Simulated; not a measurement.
**BaTiO3: magnetic states**

This session on BaTiO3 sets out to make a base run at the listed cell, then find which magnetic order is lowest.

Computed with an electronic-structure code (DFT PBEsol, scalar-relativistic, plane waves, PAW, unless a step's input says otherwise).

### 1 The starting structure

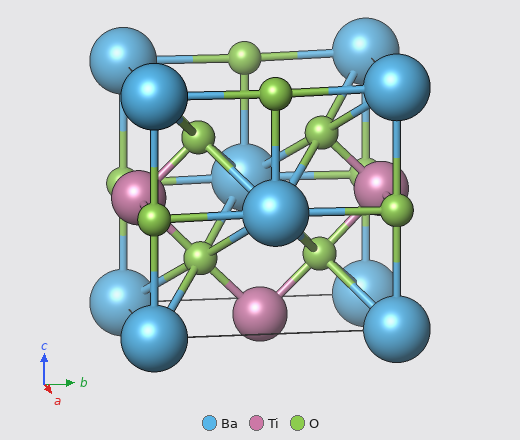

The starting structure, seen slightly off an axis (barium blue, titanium pink, oxygen green). Atoms on the faces are drawn again on the opposite ones. The cell drawn here is the conventional one.

As a file:

```cif
data_structure
_symmetry_space_group_name_H-M 'Amm2'
_symmetry_Int_Tables_number 38
_cell_length_a 3.9841
_cell_length_b 5.6741
_cell_length_c 5.6916
_cell_angle_alpha 90.000
_cell_angle_beta 90.000
_cell_angle_gamma 90.000
_cell_volume 128.67
loop_
_atom_site_label
_atom_site_type_symbol
_atom_site_symmetry_multiplicity
_atom_site_Wyckoff_symbol
_atom_site_fract_x
_atom_site_fract_y
_atom_site_fract_z
_atom_site_occupancy
Ba1 Ba 2 a 0.00000 0.00000 0.00000 1
Ti1 Ti 2 b 0.50000 0.50000 0.00790 1
O1 O 2 a 0.00000 0.50000 0.99210 1
O2 O 4 e 0.50000 0.25440 0.24811 1
```

The structure comes from the Crystallography Open Database; it is used as listed.

### 2 Probe: one point at the start

Input file input.yaml:

```yaml
crystal:
  lattice:
    - [3.9841, 0.0, 0.0]
    - [0.0, 2.83705, 2.8458]
    - [0.0, -2.83705, 2.8458]
  atoms:
    - { symbol: Ba, position: [0.0, 0.0, 0.0] }
    - { symbol: Ti, position: [0.5, 0.5079, 0.5079], spin: 1.0 }
    - { symbol: O, position: [0.0, 0.4921, 0.4921] }
    - { symbol: O, position: [0.5, 0.50251, 0.99371] }
    - { symbol: O, position: [0.5, 0.99371, 0.50251] }
basis:
  ecutwfc: 420
kpoints:
  mp_grid: { grid: [4, 4, 4] }
hamiltonian:
  xc: pbesol
scf:
  occupations: { method: gaussian, width: 0.1 }
output:
  forces: true
  stress: true
  eigenvalues: true
  populations: true
magnetization:
  spin_polarized: true
```

Log, cut to the lines that bear on the results:

```text
[...]
WARN: the starting moments were not kept: the SCF closed with an absolute magnetisation of 3.8e-7 μB, where they sum to 1 μB in size (1 site). That is at most 0.1 of that sum. Measured as dr2_m measures the in/out step, that magnetisation stands 2.6e-14 eV from none, at or under the [...]
SCF converged after 11 iterations
Magnetization: 0.0000 μB (20.0000 up, 20.0000 down)
Absolute magnetization: 0.0000 μB (∫|ρ↑−ρ↓|, with the PAW one-centre terms)
Spin contamination: 0.0000 ħ² per cell (⟨S²⟩ above its minimum at these occupations)
Per-site moments (μB) at R_I (Å): [(8.549573706287021e-9, 1.1553449985), (-4.576530215505974e-8, 0.8052931492784361), (3.2520325614958116e-9, 0.8225574902691973), (-5.891245374360377e-9, 0.8052931492784361), (-5.89124516673803e-9, 0.8052931492784361)]
Free energy (F): -10027.427502 eV
[...]
E sigma→0 (E₀):  -10027.427502 eV
Fermi energy:    11.017400 eV
[...]
--- Forces (eV/Å), atoms counted from 1 ---
  atom   1  Ba    -0.00000000     0.00000000     0.09210032
  atom   2  Ti    -0.00000000     0.00000000     0.30038432
  atom   3  O     -0.00000000     0.00000000     0.05916529
  atom   4  O     -0.00000000     0.04325978    -0.22582394
  atom   5  O     -0.00000000    -0.04325978    -0.22582394
[...]
--- Stress (GPa, compression-positive) ---
       -3.670918       0.000000       0.000000
        0.000000      -4.266991      -0.000000
        0.000000      -0.000000      -4.972228
  P = ⅓ Tr σ = -4.3034 GPa (-43.034 kbar)
--- Band table (eV; the first three rows and the last of 42) ---
  k-point 0 ↑: bands = ["-46.1566", "-22.4969", "-22.4941", "-22.4916", "-14.4842", "-6.6452", "-5.9658", "-5.9500", "0.3080", "0.3162", "0.3390", "7.8246", "7.8339", "7.8396", "8.9318", "8.9754", "8.9875", "9.9111", "9.9491", "9.9805", "11.9145", "11.9415", "12.0202", "14.1292", [...]
--- Löwdin populations: 5 sites ---
  site symbol       q [e]    m [muB]
     0     Ba      8.2324     0.0000
     1     Ti     10.8057    -0.0000
     2      O      6.8576     0.0000
     3      O      6.8649    -0.0000
     4      O      6.8649    -0.0000
  spilling = 0.009364 (of n_electrons = 40.000000)
```

Run time: 7 s. Hardware: 2 threads of an Arm CPU, shared host; peak memory 0.4 GiB.

By site:

```tsv
atom	Löwdin electrons
Ba1	8.23
Ti2	10.81
O3	6.86
O4	6.86
O5	6.86
```

The Löwdin counts miss 0.37 of the 40 electrons, which the atomic orbitals do not span, so they are no charges.

Read-out: pressure -4.3 GPa, largest force 0.30 eV/Å, gap on this mesh 1.80 eV. The gap decides the next run's mesh: 8×8×8 points and a smearing of 0.02 eV.

### 3 The base run, for reference

Input file input.yaml:

```yaml
crystal:
  lattice:
    - [3.9841, 0.0, 0.0]
    - [0.0, 2.83705, 2.8458]
    - [0.0, -2.83705, 2.8458]
  atoms:
    - { symbol: Ba, position: [0.0, 0.0, 0.0] }
    - { symbol: Ti, position: [0.5, 0.5079, 0.5079] }
    - { symbol: O, position: [0.0, 0.4921, 0.4921] }
    - { symbol: O, position: [0.5, 0.50251, 0.99371] }
    - { symbol: O, position: [0.5, 0.99371, 0.50251] }
basis:
  ecutwfc: 420
kpoints:
  mp_grid: { grid: [8, 8, 8] }
hamiltonian:
  xc: pbesol
scf:
  occupations: { method: gaussian, width: 0.02 }
output:
  forces: true
  stress: true
  eigenvalues: true
  populations: true
```

Log, cut to the lines that bear on the results:

```text
Warning: RAYON_NUM_THREADS=2 ignored (pool sized by the plan → 2); use --threads N
[...]
Pseudopotentials: kind: paw
Pseudopotential: Ba, paw, valence charge 10, recommended cutoff 420 eV (normal), Ba.paw
Pseudopotential: Ti, paw, valence charge 12, recommended cutoff 420 eV (normal), Ti.paw
Pseudopotential: O, paw, valence charge 6, recommended cutoff 420 eV (normal), O.paw
Functional definition: PBEsol
[...]
Crystal: 5 atoms, lattice volume = 64.333 Å³
Basis set: ecut = 420 eV, 1249 PW (Γ), exchange–correlation on 54×54×54 points (8 copies of the dense FFT grid, shifted against one another)
Bands: 25, of which v1, the nominal top of the filled ones, is band 20 counted from 1 (19 counted from 0)
Symmetry: 4 space group operations
Space group: Amm2 (ITA 38), of the structure as read, at distance tolerance 4.0e-5 Å
k-points: 105 of 512 (time reversal used)
[...]
SCF converged after 6 iterations
Free energy (F): -10027.441039 eV
[...]
E sigma→0 (E₀):  -10027.441039 eV
Fermi energy:    11.019184 eV
[...]
--- Forces (eV/Å), atoms counted from 1 ---
  atom   1  Ba    -0.00000000     0.00000000     0.08909392
  atom   2  Ti    -0.00000000     0.00000000     0.22075977
  atom   3  O     -0.00000000     0.00000000     0.09247485
  atom   4  O     -0.00000000     0.03491713    -0.20116748
  atom   5  O     -0.00000000    -0.03491713    -0.20116748
[...]
--- Stress (GPa, compression-positive) ---
       -3.679972       0.000000       0.000000
        0.000000      -4.315919      -0.000000
        0.000000      -0.000000      -5.011231
  P = ⅓ Tr σ = -4.3357 GPa (-43.357 kbar)
--- Band table (eV; the first three rows and the last of 105) ---
[... band rows left out ...]
[...]
--- Löwdin populations: 5 sites ---
  site symbol       q [e]
     0     Ba      8.2330
     1     Ti     10.8076
     2      O      6.8571
     3      O      6.8640
     4      O      6.8640
  spilling = 0.009358 (of n_electrons = 40.000000)
```

Wall time 13 s (2 threads of an Arm CPU, shared host); peak memory 0.47 GiB.

Site by site:

```tsv
atom	Löwdin electrons
Ba1	8.23
Ti2	10.81
O3	6.86
O4	6.86
O5	6.86
```

The Löwdin counts miss 0.37 of the 40 electrons, which the atomic orbitals do not span, so they are no charges.

Read-out: -2005.4882 eV/atom at zero smearing, pressure -4.34 GPa, largest force 0.221 eV/Å and a gap of 1.81 eV on the mesh.

### 4 Magnetic start: large parallel starting moments

Edit input.yaml of step 3 so:

```diff
@@ -7,3 +7,3 @@
     - { symbol: Ba, position: [0.0, 0.0, 0.0] }
-    - { symbol: Ti, position: [0.5, 0.5079, 0.5079] }
+    - { symbol: Ti, position: [0.5, 0.5079, 0.5079], spin: 2.5 }
     - { symbol: O, position: [0.0, 0.4921, 0.4921] }
@@ -24 +24,3 @@
   populations: true
+magnetization:
+  spin_polarized: true
```

Log:

```text
Warning: where an SCF of this run starts from atoms to list the orders of its open shells, Ti (site 1, from 0) starts with 2.00 μB on its 3d shell, in the place of the 2.50 μB that the deck gives it: its open shells can hold no more by Hund's first rule. To start from spheres of the given moment, type scf.initial_density.shell_occupations: []
Warning: RAYON_NUM_THREADS=2 ignored (pool sized by the plan → 2); use --threads N
Engine: dft, aarch64-unknown-linux-gnu
Pseudopotentials: kind: paw
Pseudopotential: Ba, paw, valence charge 10, recommended cutoff 420 eV (normal), Ba.paw
Pseudopotential: Ti, paw, valence charge 12, recommended cutoff 420 eV (normal), Ti.paw
Pseudopotential: O, paw, valence charge 6, recommended cutoff 420 eV (normal), O.paw
Functional definition: PBEsol
  exchange = pbesol_x
  correlation = pbesol_c
Crystal: 5 atoms, lattice volume = 64.333 Å³
Basis set: ecut = 420 eV, 1249 PW (Γ), exchange–correlation on 54×54×54 points (8 copies of the dense FFT grid, shifted against one another)
Bands: 27, of which v1, the nominal top of the filled ones, is band 20 counted from 1 (19 counted from 0)
Symmetry: 4 space group operations
Space group: Amm2 (ITA 38), of the structure as read, at distance tolerance 4.0e-5 Å
Magnetic group: BNS 38.187 (UNI 285), of the structure as read, at distance tolerance 4.0e-5 Å
k-points: 105 of 512 (time reversal used)
Non-local potential: Ba, projectors of the file, l = 0: 3, l = 1: 2, l = 2: 2, l = 3: 2
Non-local potential: Ti, projectors of the file, l = 0: 3, l = 1: 2, l = 2: 3, l = 3: 1
Non-local potential: O, projectors of the file, l = 0: 2, l = 1: 2, l = 2: 1
PAW form: soft (Blöchl's): semilocal exchange-correlation on the pseudo side does not see the compensation charge
PAW frozen core: Ba, regenerated for the run's functional, and the local potential with it (the file was generated under x = pbe(κ = 0.804, μ = 0.2195149727645171), c = pbe(β = 0.06672455060314922))
PAW frozen core: Ti, regenerated for the run's functional, and the local potential with it (the file was generated under x = pbe(κ = 0.804, μ = 0.2195149727645171), c = pbe(β = 0.06672455060314922))
PAW frozen core: O, regenerated for the run's functional, and the local potential with it (the file was generated under x = pbe(κ = 0.804, μ = 0.2195149727645171), c = pbe(β = 0.06672455060314922))
PAW one-centre angular grid: Ba, 194 points (default); XC on 64 Gauss nodes
PAW one-centre angular grid: Ti, 590 points (default); XC on 64 Gauss nodes
PAW one-centre angular grid: O, 110 points (default); XC on 64 Gauss nodes
Initial density: superposition of atomic densities (chi_scale 0.1, normalization cell, long waves kept (reshape's long-wave potential 0.00 eV rms))
Starting moments: Σ|m| = 2.5 μB on 1 of 5 sites
Initial wavefunctions: pseudopotential atomic-orbital guess
Functional: x = pbesol(κ = 0.804, μ = 0.12345679012345678), c = pbesol(β = 0.046)
SCF iter   1: F=—  HF=-10028.970003 eV  |F-HF|=—  |Δ(HF+E_count)|=         —  Δρ=7.28e-2 (↑7.28e-2 ↓4.93e-2)  dr2=2.21e0  dr2_m=1.80e0  M=0.000 μB ∫|m|=0.172 μB  β_m=0.30  ethr=3.10e-3  ⟨swp⟩=8.3  Hψ=31479  notcnv=0
Mixer restart at iter 1: flushing history
preconditioner: auto → Resta (q_TF=auto, 2.521 Å⁻¹)  ε∞=5.3  [insulator: Δε(μ)=2.087 eV  Ē_g=12.191 eV  σ=0.020 eV  W_gap=1.00  n_scr=18 (ndim 8)  ℏωp=25.4 eV  f_vac=0.000  D(μ)=0.00/eV (n_scr^D=0)  ε∞_Penn≈5.3]
spin=Collinear: Resta preconditioning applied to the charge; magnetization (m = ρ↑ − ρ↓) channel mixes plain (no charge-response kernel on spin).
SCF iter   2: F=—  HF=-10028.071526 eV  |F-HF|=—  |Δ(HF+E_count)|=   8.98e-1  Δρ=4.96e-2 (↑4.96e-2 ↓3.59e-2)  dr2=1.00e0  dr2_m=9.09e-1  M=0.000 μB ∫|m|=0.127 μB  β_m=0.63  ethr=3.10e-3  ⟨swp⟩=2.1  Hψ=8343  notcnv=0  defer=552
SCF iter   3: F=—  HF=-10027.418550 eV  |F-HF|=—  |Δ(HF+E_count)|=   6.53e-1  Δρ=7.00e-3 (↑4.20e-3 ↓7.00e-3)  dr2=7.25e-2  dr2_m=2.26e-3  M=0.000 μB ∫|m|=0.032 μB  β_m=0.68  ethr=2.51e-3  ⟨swp⟩=3.0  Hψ=10829  notcnv=0  defer=567
SCF iter   4: F=—  HF=-10027.440357 eV  |F-HF|=—  |Δ(HF+E_count)|=   2.18e-2  Δρ=2.68e-3 (↑2.68e-3 ↓1.97e-3)  dr2=9.91e-3  dr2_m=2.43e-4  M=0.000 μB ∫|m|=0.017 μB  β_m=0.68  ethr=1.81e-4  ⟨swp⟩=3.1  Hψ=11884  notcnv=0  defer=568
SCF iter   5: F=—  HF=-10027.439864 eV  |F-HF|=—  |Δ(HF+E_count)|=   4.92e-4  Δρ=1.01e-3 (↑1.01e-3 ↓8.68e-4)  dr2=1.70e-3  dr2_m=7.96e-5  M=0.000 μB ∫|m|=0.009 μB  β_m=0.84  ethr=2.48e-5  ⟨swp⟩=2.9  Hψ=10404  notcnv=0  defer=563
SCF iter   6: F=—  HF=-10027.440110 eV  |F-HF|=—  |Δ(HF+E_count)|=   2.45e-4  Δρ=4.08e-4 (↑4.08e-4 ↓2.77e-4)  dr2=2.66e-4  dr2_m=5.09e-6  M=0.000 μB ∫|m|=0.002 μB  β_m=0.85  ethr=4.25e-6  ⟨swp⟩=2.3  Hψ=10151  notcnv=0  defer=563
SCF iter   7: F=—  HF=-10027.440117 eV  |F-HF|=—  |Δ(HF+E_count)|=   7.26e-6  Δρ=1.73e-4 (↑1.73e-4 ↓1.45e-4)  dr2=5.89e-5  dr2_m=4.92e-7  M=0.000 μB ∫|m|=0.001 μB  β_m=0.77  ethr=6.65e-7  ⟨swp⟩=2.0  Hψ=8050  notcnv=0  defer=563
SCF iter   8: F=—  HF=-10027.441037 eV  |F-HF|=—  |Δ(HF+E_count)|=   9.20e-4  Δρ=4.25e-5 (↑3.63e-5 ↓4.25e-5)  dr2=2.35e-6  dr2_m=1.14e-7  M=0.000 μB ∫|m|=0.000 μB  β_m=0.81  ethr=1.47e-7  ⟨swp⟩=2.0  Hψ=9791  notcnv=0  defer=564
SCF iter   9: F=—  HF=-10027.441039 eV  |F-HF|=—  |Δ(HF+E_count)|=   1.77e-6  Δρ=1.28e-5 (↑9.16e-6 ↓1.28e-5)  dr2=3.15e-7  dr2_m=6.25e-9  M=0.000 μB ∫|m|=0.000 μB  β_m=0.91  ethr=5.89e-9  ⟨swp⟩=2.0  Hψ=9607  notcnv=0  defer=564
SCF iter  10: F=—  HF=-10027.441039 eV  |F-HF|=—  |Δ(HF+E_count)|=   1.22e-7  Δρ=2.45e-6 (↑2.22e-6 ↓2.45e-6)  dr2=1.79e-8  dr2_m=3.52e-10  M=0.000 μB ∫|m|=0.000 μB  β_m=0.95  ethr=7.87e-10  ⟨swp⟩=2.5  Hψ=9360  notcnv=0  defer=564
SCF iter  11: F=-10027.441039 eV  HF=-10027.441039 eV  |F-HF|=3.17e-10  |Δ(HF+E_count)|=  8.39e-10  Δρ=6.01e-7 (↑6.01e-7 ↓5.92e-7)  dr2=6.76e-10  dr2_m=2.93e-12  M=0.000 μB ∫|m|=0.000 μB  ethr=4.47e-11  ⟨swp⟩=10.0  Hψ=28031  notcnv=0
SCF 1 converged in 11 iterations: F = -10027.441039 eV  dr2 = 6.76e-10
WARN: the starting moments were not kept: the SCF closed with an absolute magnetisation of 1.0e-6 μB, where they sum to 2.5 μB in size (1 site). That is at most 0.1 of that sum. Measured as dr2_m measures the in/out step, that magnetisation stands 1.5e-13 eV from none, at or under the dr2_threshold of 1.0e-7 eV: it is no larger than a step whose dr2_m would equal this threshold. The system may hold no moment; this SCF shows only that its start led to no more than that. To try another start: raise the starting moments (crystal.atoms[].spin, magnetization.per_species, magnetization.initial_magnetization, or on a non-collinear deck that types none of these the spinor_matrix: blocks that start its atoms; where the total moment is fixed, keep their sum and leave initial_magnetization as it is; typed ones take the place of any that the run laid by itself, positive ones on a crystal's lanthanoids without a Hubbard term where scf.initial_density.shell_occupations: [] is typed) or, if the notice of its spin-set hold's release reads "site moments contracting" or "site moments show no strong build", lengthen the hold (scf.mixing.spin_hold: { on: { confirm: 4 } }). Each may lead to a state that holds a moment. A second SCF, from the converged charge density, with the starting moments and any scf.initial_density.shell_occupations laid on it anew, would have followed, and was not run: the deck does not ask for one (magnetization.retry_lost_moments is false, the default). To let it run, set magnetization.retry_lost_moments: true and run the deck again, where that key's refused combinations let it; where memory then withholds it, that run's warning says so.
SCF converged after 11 iterations
Magnetization: 0.0000 μB (20.0000 up, 20.0000 down)
Absolute magnetization: 0.0000 μB (∫|ρ↑−ρ↓|, with the PAW one-centre terms)
Spin contamination: 0.0000 ħ² per cell (⟨S²⟩ above its minimum at these occupations)
Per-site moments (μB) at R_I (Å): [(1.4218117300335756e-8, 1.1553449985), (2.1588835059000626e-7, 0.8052931492784361), (1.9556326833382513e-8, 0.8225574902691973), (-9.694682030574175e-8, 0.8052931492784361), (-9.694682025940936e-8, 0.8052931492784361)]
Free energy (F): -10027.441039 eV
Harris-Foulkes:  -10027.441039 eV  (|F-HF|=3.17e-10)
Internal energy: -10027.441039 eV  (E = F + TS)
E sigma→0 (E₀):  -10027.441039 eV
Fermi energy:    11.019146 eV
--- Per-component energies (eV) ---
  E_band       = -145.848114
  E_kinetic    = 966.239152
  E_local      = -2096.951541  (includes V_loc(G=0)·N_el)
  E_nonlocal   = 206.793600
  E_hartree    = 814.921329
  E_xc         = -485.853795
  E_vxc        = -542.568155  (∫ρ·V_xc dr)
  E_paw        = -6616.486653  (= ΣΔE_a)
  E_vpaw       = -309.211487  (= ΣTr[D̂ρ^β])
  E_aug_tail   = 0.007366  (compensation charges beyond the density's cutoff)
  E_ewald      = -2816.507178
  E_core_change = 0.396681  (= ΣΔE_core)
  E_smearing   = -0.000000  (= −TS)
  E_closure    = 0.000000  (closes the sum)
  Σ components = -10027.441039   (vs F -10027.441039, Δ=0.00e0)
--- Forces (eV/Å), atoms counted from 1 ---
  atom   1  Ba    -0.00000000     0.00000000     0.08908677
  atom   2  Ti    -0.00000000     0.00000000     0.22080041
  atom   3  O     -0.00000000     0.00000000     0.09247274
  atom   4  O     -0.00000000     0.03492999    -0.20118164
  atom   5  O     -0.00000000    -0.03492999    -0.20118164
  max |Σ_I F_I| component: 3.35e-6 eV/Å
--- Stress (GPa, compression-positive) ---
       -3.680042       0.000000       0.000000
        0.000000      -4.315945      -0.000000
        0.000000      -0.000000      -5.011251
  P = ⅓ Tr σ = -4.3357 GPa (-43.357 kbar)
--- Band table (eV; the first three rows and the last of 210) ---
  k-point 0 ↑: bands = ["-46.1416", "-22.4826", "-22.4804", "-22.4775", "-14.4852", "-6.6477", "-5.9679", "-5.9537", "0.3071", "0.3152", "0.3379", "7.8222", "7.8317", "7.8388", "8.9294", "8.9720", "8.9849", "9.9089", "9.9461", "9.9771", "11.9245", "11.9510", "12.0296", "14.1409", "14.1937", "15.0996", "15.1928"]
  k-point 1 ↑: bands = ["-46.1415", "-22.4891", "-22.4810", "-22.4772", "-14.4680", "-6.6583", "-5.9633", "-5.9409", "0.3345", "0.3620", "0.3769", "7.5714", "7.7812", "7.7960", "8.7396", "8.8046", "8.8828", "9.5726", "9.8085", "9.8644", "11.9863", "12.2475", "12.2837", "14.1791", "14.5748", "15.3819", "15.4819"]
  k-point 2 ↑: bands = ["-46.1412", "-22.5069", "-22.4804", "-22.4765", "-14.4258", "-6.7281", "-5.9496", "-5.8588", "0.3939", "0.4218", "0.5324", "6.9716", "7.6304", "7.6556", "8.4269", "8.5143", "8.6277", "8.8913", "9.6108", "9.6567", "12.0347", "12.8702", "12.8962", "14.1808", "15.3359", "16.0822", "16.2360"]
  k-point 104 ↓: bands = ["-46.1390", "-22.5272", "-22.5267", "-22.5248", "-14.2160", "-5.7273", "-5.7255", "-5.7192", "-0.4417", "-0.4077", "-0.4026", "5.6240", "6.3004", "6.3368", "7.7368", "7.7409", "7.7952", "10.0802", "10.1135", "10.1137", "14.3278", "14.3369", "14.3559", "16.8174", "16.8184", "16.8243", "17.8622"]
--- Löwdin populations: 5 sites ---
  site symbol       q [e]    m [muB]
     0     Ba      8.2330    -0.0000
     1     Ti     10.8076     0.0000
     2      O      6.8571    -0.0000
     3      O      6.8640    -0.0000
     4      O      6.8640    -0.0000
  spilling = 0.009358 (of n_electrons = 40.000000)
```

Run time: 37 s. Hardware: 2 threads of an Arm CPU, shared host; peak memory 0.6 GiB.

Result: -2005.4882 eV/atom at zero smearing, pressure -4.34 GPa, largest force 0.221 eV/Å and a gap of 1.81 eV on the mesh. The moments have vanished. The log warns that the starting moments were lost.

(Part 1 of 2 ends here.)
